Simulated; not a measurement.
**MnAu4: parallel and opposed starts**

Aim: find out whether MnAu4 carries moments, and which collinear order costs least.

Program: an electronic-structure code. Level of theory: LDA; plane-wave spin-polarised DFT, collinear, default PAW files, self-consistent single point. Results are calculated unless marked as measured.

In doubt: warnings of the run leave room for a lower electronic state (step 3), so energies may not be the lowest and differences between runs may mislead.

### 1. The starting structure

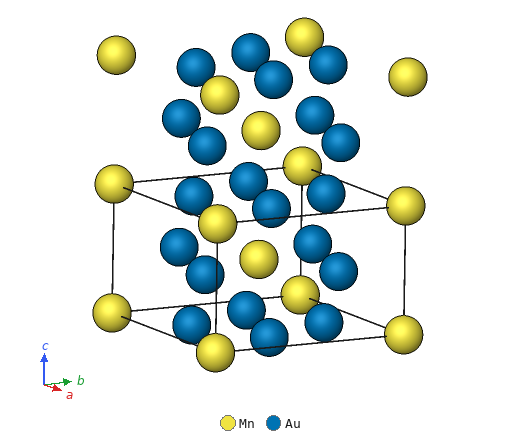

Start, viewed slightly off an axis; manganese yellow, gold blue. 1×1×2 cells are drawn. This picture shows the conventional cell, with its axes. Some periodic images of atoms are drawn too.

Coordinates:

```cif
data_structure
_symmetry_space_group_name_H-M 'P 1'
_symmetry_Int_Tables_number 1
_cell_length_a 5.0327
_cell_length_b 5.0327
_cell_length_c 5.0327
_cell_angle_alpha 99.096
_cell_angle_beta 99.096
_cell_angle_gamma 133.142
_cell_volume 85.34
loop_
_atom_site_label
_atom_site_type_symbol
_atom_site_fract_x
_atom_site_fract_y
_atom_site_fract_z
_atom_site_occupancy
Mn1 Mn 0.00000 0.00000 0.00000 1
Au2 Au 0.60154 0.79539 0.39693 1
Au3 Au 0.79539 0.39846 0.19384 1
Au4 Au 0.20461 0.60154 0.80616 1
Au5 Au 0.39846 0.20461 0.60307 1
```

### 2. Run 1 (ferro +)

The density is converged from the given moments; the state reached depends on that start.

All moments start parallel, the simplest order.

Input file input.yaml:

```yaml
crystal:
  lattice:
    - [-3.2652766479, 3.2652766479, 2.0010586799]
    - [3.2652766479, -3.2652766479, 2.0010586799]
    - [3.2652766479, 3.2652766479, -2.0010586799]
  atoms:
    - { symbol: Mn, position: [0.0, 0.0, 0.0], spin: 3.5 }
    - { symbol: Au, position: [0.60154496, 0.79538826, 0.39693323] }
    - { symbol: Au, position: [0.79538826, 0.39845504, 0.1938433] }
    - { symbol: Au, position: [0.20461174, 0.60154496, 0.8061567] }
    - { symbol: Au, position: [0.39845504, 0.20461174, 0.60306677] }
magnetization:
  spin_polarized: true
kpoints:
  mp_grid: { grid: [10, 10, 10] }
hamiltonian:
  xc: lda
scf:
  occupations: { method: fermi_dirac, width: 0.1 }
checkpoint:
  write: ground.run
  compress: false
  write_wavefunctions: false
  write_every: 100000
```

Run with:

```
$ dft run input.yaml --threads 4 --pin off --max-ram 8192MiB --backend cpu --events-out ev --progress --plain --runs-dir out
```

Numbers of over 12 decimals in the logs are rounded to 6 here.

The program printed:

```text
Engine: dft, aarch64-unknown-linux-gnu
Pseudopotentials: kind: paw
Pseudopotential: Mn, paw, valence charge 15, recommended cutoff 420 eV (normal), Mn.paw
Pseudopotential: Au, paw, valence charge 19, recommended cutoff 420 eV (normal), Au.paw
Functional definition: SPW92
  exchange = slater_x
  correlation = pw_c
Crystal: 5 atoms, lattice volume = 85.341 Å³
Basis set: ecut = 420 eV, 1671 PW (Γ)
Bands: 57, of which v1, the nominal top of the filled ones, is band 46 counted from 1 (45 counted from 0)
Symmetry: 8 space group operations
Space group: I4/m (ITA 87), of the structure as read, at distance tolerance 4.4e-5 Å
Magnetic group: BNS 87.75 (UNI 735), of the structure as read, at distance tolerance 4.4e-5 Å
k-points: 144 of 1000
Non-local potential: Mn, projectors of the file, l = 0: 3, l = 1: 2, l = 2: 3, l = 3: 1
Non-local potential: Au, projectors of the file, l = 0: 3, l = 1: 2, l = 2: 2, l = 3: 1
PAW form: soft (Blöchl's): semilocal exchange-correlation on the pseudo side does not see the compensation charge
PAW frozen core: Mn, regenerated for the run's functional, and the local potential with it (the file was generated under x = pbe(κ = 0.804, μ = 0.219515), c = pbe(β = 0.066725))
PAW frozen core: Au, regenerated for the run's functional, and the local potential with it (the file was generated under x = pbe(κ = 0.804, μ = 0.219515), c = pbe(β = 0.066725))
PAW one-centre angular grid: Mn, 590 points (default); XC on 64 Gauss nodes
PAW one-centre angular grid: Au, 590 points (default); XC on 64 Gauss nodes
Initial density: superposition of atomic densities (chi_scale 0.1, normalization cell, long waves kept (reshape's long-wave potential 0.01 eV rms))
Starting moments: Σ|m| = 3.5 μB on 1 of 5 sites
Initial wavefunctions: pseudopotential atomic-orbital guess
Functional: x = slater, c = lda
SCF iter   1: F=—  HF=-55306.487447 eV  |F-HF|=—  |Δ(HF+E_count)|=         —  Δρ=1.23e-1 (↑1.02e-1 ↓1.23e-1)  dr2=6.92e1  dr2_m=1.11e-1  M=3.142 μB ∫|m|=3.277 μB  β_m=0.30  ethr=3.10e-3  ⟨swp⟩=5.6  Hψ=51845  notcnv=0  defer=207
Mixer restart at iter 1: flushing history
preconditioner: auto → Kerker (q_TF=auto, 2.758 Å⁻¹)  [metal: Δε(μ)=0.008 eV  Ē_g=8.391 eV  σ=0.100 eV  W_gap=0.02  n_scr=36 (ndim 8)  ℏωp=28.7 eV  f_vac=0.000  D(μ)=4.38/eV (n_scr^D=44)]
spin=Collinear: Kerker preconditioning applied to the charge; magnetization (m = ρ↑ − ρ↓) channel mixes plain (no charge-response kernel on spin).
SCF iter   2: F=—  HF=-55303.663666 eV  |F-HF|=—  |Δ(HF+E_count)|=    2.82e0  Δρ=4.75e-2 (↑4.75e-2 ↓4.62e-2)  dr2=1.58e1  dr2_m=6.65e-2  M=3.593 μB ∫|m|=3.791 μB  β_m=0.39  ethr=3.10e-3  ⟨swp⟩=3.2  Hψ=35525  notcnv=0  defer=742
SCF iter   3: F=—  HF=-55301.346008 eV  |F-HF|=—  |Δ(HF+E_count)|=    2.32e0  Δρ=2.26e-2 (↑2.26e-2 ↓1.79e-2)  dr2=2.93e0  dr2_m=8.68e-2  M=3.760 μB ∫|m|=4.009 μB  β_m=0.50  ethr=3.10e-3  ⟨swp⟩=2.5  Hψ=28328  notcnv=0  defer=749
SCF iter   4: F=—  HF=-55300.613102 eV  |F-HF|=—  |Δ(HF+E_count)|=   7.33e-1  Δρ=1.71e-2 (↑8.68e-3 ↓1.71e-2)  dr2=3.04e-1  dr2_m=4.63e-2  M=3.943 μB ∫|m|=4.218 μB  β_m=0.70  ethr=3.10e-3  ⟨swp⟩=2.1  Hψ=21084  notcnv=0  defer=748
SCF iter   5: F=—  HF=-55300.847359 eV  |F-HF|=—  |Δ(HF+E_count)|=   2.34e-1  Δρ=1.30e-2 (↑2.79e-3 ↓1.30e-2)  dr2=2.15e-1  dr2_m=2.50e-2  M=4.068 μB ∫|m|=4.338 μB  β_m=0.85  ethr=3.34e-4  ⟨swp⟩=2.2  Hψ=29752  notcnv=0  defer=745
SCF iter   6: F=—  HF=-55300.869544 eV  |F-HF|=—  |Δ(HF+E_count)|=   2.22e-2  Δρ=2.58e-3 (↑2.53e-3 ↓2.58e-3)  dr2=4.82e-3  dr2_m=4.35e-3  M=4.096 μB ∫|m|=4.365 μB  β_m=0.93  ethr=2.36e-4  ⟨swp⟩=2.0  Hψ=23535  notcnv=0  defer=745
SCF iter   7: F=—  HF=-55300.870292 eV  |F-HF|=—  |Δ(HF+E_count)|=   7.48e-4  Δρ=5.70e-4 (↑5.04e-4 ↓5.70e-4)  dr2=3.31e-4  dr2_m=1.51e-4  M=4.086 μB ∫|m|=4.359 μB  β_m=0.91  ethr=5.29e-6  ⟨swp⟩=2.0  Hψ=26393  notcnv=0  defer=730
SCF iter   8: F=—  HF=-55300.870183 eV  |F-HF|=—  |Δ(HF+E_count)|=   1.09e-4  Δρ=1.96e-4 (↑1.10e-4 ↓1.96e-4)  dr2=4.17e-5  dr2_m=1.38e-5  M=4.085 μB ∫|m|=4.358 μB  β_m=0.95  ethr=3.63e-7  ⟨swp⟩=2.0  Hψ=23221  notcnv=0  defer=730
SCF iter   9: F=—  HF=-55300.870176 eV  |F-HF|=—  |Δ(HF+E_count)|=   7.50e-6  Δρ=5.31e-5 (↑4.72e-5 ↓5.31e-5)  dr2=1.83e-6  dr2_m=1.76e-6  M=4.085 μB ∫|m|=4.358 μB  β_m=0.98  ethr=4.59e-8  ⟨swp⟩=2.1  Hψ=21672  notcnv=0  defer=730
SCF iter  10: F=—  HF=-55300.870175 eV  |F-HF|=—  |Δ(HF+E_count)|=   4.89e-7  Δρ=2.13e-5 (↑1.31e-5 ↓2.13e-5)  dr2=3.49e-7  dr2_m=2.09e-7  M=4.085 μB ∫|m|=4.358 μB  β_m=0.99  ethr=2.01e-9  ⟨swp⟩=2.3  Hψ=23052  notcnv=0  defer=730
SCF iter  11: F=—  HF=-55300.870175 eV  |F-HF|=—  |Δ(HF+E_count)|=   3.37e-8  Δρ=6.72e-6 (↑1.87e-6 ↓6.72e-6)  dr2=8.00e-8  dr2_m=5.33e-9  M=4.085 μB ∫|m|=4.358 μB  β_m=0.99  ethr=3.83e-10  ⟨swp⟩=2.3  Hψ=20686  notcnv=0  defer=730
SCF iter  12: F=-55300.870175 eV  HF=-55300.870175 eV  |F-HF|=1.46e-9  |Δ(HF+E_count)|=   9.36e-9  Δρ=6.32e-7 (↑5.97e-7 ↓6.32e-7)  dr2=1.89e-9  dr2_m=4.05e-11  M=4.085 μB ∫|m|=4.358 μB  ethr=8.79e-11  ⟨swp⟩=1.4  Hψ=35930  notcnv=0
SCF 1 converged in 12 iterations: F = -55300.870175 eV  dr2 = 1.89e-9
  greatest PAW one-centre occupation: 1.003 electrons in one spin orbital (limit 2), on the Mn atom at site 0 (counted from 0), in its partial waves of l = 1
SCF converged after 12 iterations
Magnetization: 4.0850 μB (47.5425 up, 43.4575 down)
Absolute magnetization: 4.3619 μB (∫|ρ↑−ρ↓|, with the PAW one-centre terms)
Spin contamination: 0.2589 ħ² per cell (⟨S²⟩ above its minimum at these occupations)
Per-site moments (μB) at R_I (Å): [(3.917629, 1.178713), (0.029003, 1.175107), (0.029003, 1.175107), (0.029003, 1.175107), (0.029003, 1.175107)]
Free energy (F): -55300.870175 eV
Harris-Foulkes:  -55300.870175 eV  (|F-HF|=1.46e-9)
Internal energy: -55300.816614 eV  (E = F + TS)
E sigma→0 (E₀):  -55300.843395 eV
Entropy (-TS):   -0.053561 eV (-10.712 meV/atom)
Fermi energy:    18.622043 eV
--- Per-component energies (eV) ---
  E_band       = -1170.820532
  E_kinetic    = 2716.865131
  E_local      = -8972.840439  (includes V_loc(G=0)·N_el)
  E_nonlocal   = 575.792968
  E_hartree    = 3761.624454
  E_xc         = -1017.023728
  E_vxc        = -1241.800367  (∫ρ·V_xc dr)
  E_paw        = -38939.184635  (= ΣΔE_a)
  E_vpaw       = -1772.094006  (= ΣTr[D̂ρ^β])
  E_aug_tail   = 0.005259  (compensation charges beyond the density's cutoff)
  E_ewald      = -13428.530447
  E_core_change = 2.474824  (= ΣΔE_core)
  E_smearing   = -0.053561  (= −TS)
  E_closure    = 0.000000  (closes the sum)
  Σ components = -55300.870175   (vs F -55300.870175, Δ=0.00e0)
```

Elapsed: 24 s, on 4 threads of Arm Neoverse V1, shared host; peak memory 1.1 GiB; 91 s of CPU time.

Site moment by atom:

```tsv
atom	site moment (μB)
Mn1	3.92
Au2	0.03
Au3	0.03
Au4	0.03
Au5	0.03
```

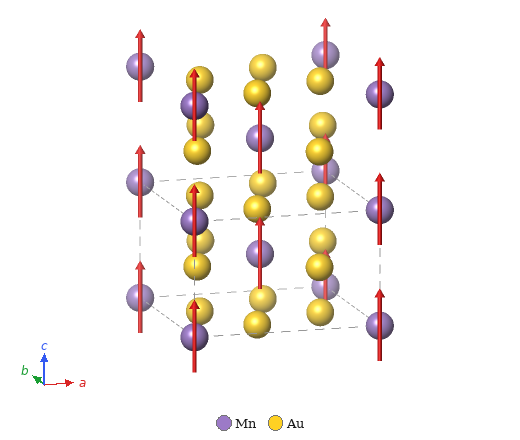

Site moment as arrows, the longest 3.92 μB. Up and down stand for the sign. Arrows give size and sign along the axis of quantisation, drawn up and down the page. 1×1×2 conventional cells are drawn. Some periodic images of atoms are drawn too.

The run ends ferromagnetic, with moments up to 3.92 μB.

### 3. Start 2: antiferro q=(0,1/2,0) +−

Wavevectors q are in fractions of the reciprocal vectors of the first cell as typed.

Now an order with opposed moments, at the same cutoff and smearing.

This order needs a doubled cell of 10 atoms.

Input file input.yaml:

```yaml
crystal:
  lattice:
    - [-3.2652766479, 3.2652766479, 2.0010586799]
    - [6.5305532958, -6.5305532958, 4.0021173598]
    - [3.2652766479, 3.2652766479, -2.0010586799]
  atoms:
    - { symbol: Mn, position: [0.0, 0.0, 0.0], spin: 3.5 }
    - { symbol: Mn, position: [0.0, 0.5, 0.0], spin: -3.5 }
    - { symbol: Au, position: [0.60154496, 0.39769413, 0.39693323] }
    - { symbol: Au, position: [0.60154496, 0.89769413, 0.39693323] }
    - { symbol: Au, position: [0.79538826, 0.19922752, 0.1938433] }
    - { symbol: Au, position: [0.79538826, 0.69922752, 0.1938433] }
    - { symbol: Au, position: [0.20461174, 0.30077248, 0.8061567] }
    - { symbol: Au, position: [0.20461174, 0.80077248, 0.8061567] }
    - { symbol: Au, position: [0.39845504, 0.10230587, 0.60306677] }
    - { symbol: Au, position: [0.39845504, 0.60230587, 0.60306677] }
magnetization:
  spin_polarized: true
kpoints:
  mp_grid: { grid: [10, 5, 10] }
hamiltonian:
  xc: lda
scf:
  occupations: { method: fermi_dirac, width: 0.1 }
checkpoint:
  write: ground.run
  compress: false
  write_wavefunctions: false
  write_every: 100000
```

The program printed:

```text
[...]
Crystal: 10 atoms, lattice volume = 170.683 Å³
Basis set: ecut = 420 eV, 3335 PW (Γ)
Bands: 114, of which v1, the nominal top of the filled ones, is band 91 counted from 1 (90 counted from 0)
Symmetry: 2 space group operations
[...]
k-points: 252 of 500
[...]
Starting moments: Σ|m| = 7 μB on 2 of 10 sites
Starting magnetic order: antiferromagnet; a translation exchanges its spin sublattices: spin-degenerate at every k-point
[...]
SCF iter   1: F=—  HF=-110612.725596 eV  |F-HF|=—  |Δ(HF+E_count)|=         —  Δρ=1.14e-1 (↑1.14e-1 ↓1.14e-1)  dr2=1.40e2  dr2_m=1.98e-1  M=0.000 μB ∫|m|=6.190 μB  β_m=0.30  ethr=3.10e-3  ⟨swp⟩=4.4  Hψ=87389  notcnv=0  defer=1198
[...]
SCF iter  13: F=-110601.578455 eV  HF=-110601.578455 eV  |F-HF|=7.42e-10  |Δ(HF+E_count)|=   1.00e-9  Δρ=3.42e-7 (↑3.42e-7 ↓3.42e-7)  dr2=8.79e-10  dr2_m=3.21e-12  M=0.000 μB ∫|m|=8.631 μB  ethr=3.28e-12  ⟨swp⟩=2.0  Hψ=69621  notcnv=0
SCF 1 converged in 13 iterations: F = -110601.578455 eV  dr2 = 8.79e-10
[...]
WARN: an SCF from ferromagnetic starting moments (-3.96, -3.96, 0.00, 0.00, 0.00, 0.00, 0.00, 0.00, 0.00, 0.00 Bohr magnetons, atom by atom) was not made, by what the run has read of turns of its moments that order reads lower: the deck asks for what bars it, or types moments that do (magnetization.spin_polarized, in the input reference, names some of the keys), or the run goes by scf.lower_state_search: light, the default, which as a rule tries one only behind a close that has lost an order of both signs, or on which an open d or half-filled 4f shell of a PAW file has lost a moment that was set nearer to Hund's than to what is left; [rest of the remark cut]
SCF converged after 13 iterations
Magnetization: 0.0000 μB (91.0000 up, 91.0000 down)
Absolute magnetization: 8.6470 μB (∫|ρ↑−ρ↓|, with the PAW one-centre terms)
[...]
Per-site moments (μB) at R_I (Å): [(3.957718, 1.178713), (-3.957718, 1.178713), (-0.013729, 1.175107), (0.013729, 1.175107), (0.00756119, 1.175107), (-0.00756119, 1.175107), (-0.00756119, 1.175107), (0.00756119, 1.175107), (0.013729, 1.175107), (-0.013729, 1.175107)]
Free energy (F): -110601.578455 eV
[...]
Internal energy: -110601.449026 eV  (E = F + TS)
E sigma→0 (E₀):  -110601.513740 eV
Entropy (-TS):   -0.129429 eV (-12.943 meV/atom)
Fermi energy:    18.635249 eV
[...]
```

It took 2.7 min on 4 threads; peak memory 4.9 GiB; 11 min of CPU time.

Site moment by atom:

```tsv
atom	site moment (μB)
Mn1	3.96
Mn2	-3.96
Au3	-0.01
Au4	0.01
Au5	0.01
Au6	-0.01
Au7	-0.01
Au8	0.01
Au9	0.01
Au10	-0.01
```

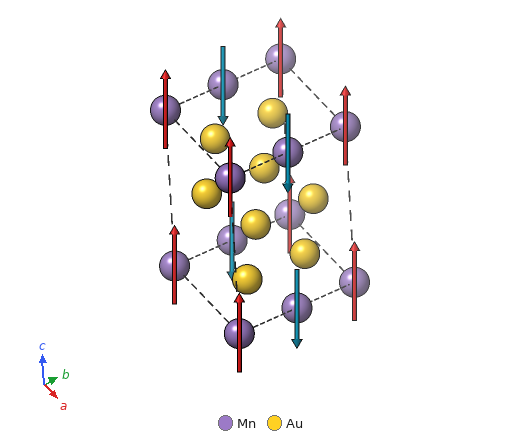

Site moment as arrows, the longest 3.96 μB. Up and down stand for the sign. Arrows give size and sign along the axis of quantisation, drawn up and down the page. The two directions have two colours. Some periodic images of atoms are drawn too.

The run ends antiferromagnetic, with moments up to 3.96 μB, 16.2 meV an atom above the first run in free energy.

(Part 1 of 2 ends here.)

[Logs and program files are shortened in this print: banners, set-up blocks, solver, clock and traceback lines can be left out without a mark of their own.]

[Logs are printed without paths, hosts, clocks, repeated set-up lines and the standing remarks that a program may print on its own settings, such as how far it seeks lower states.]

[Hosts, paths, dates, database ids (printed as entryN), source tags and the programs' standing remarks are cut or masked in the printed files.]

[Where a cell is said to come from a database of computed structures, the database is the Materials Project.]
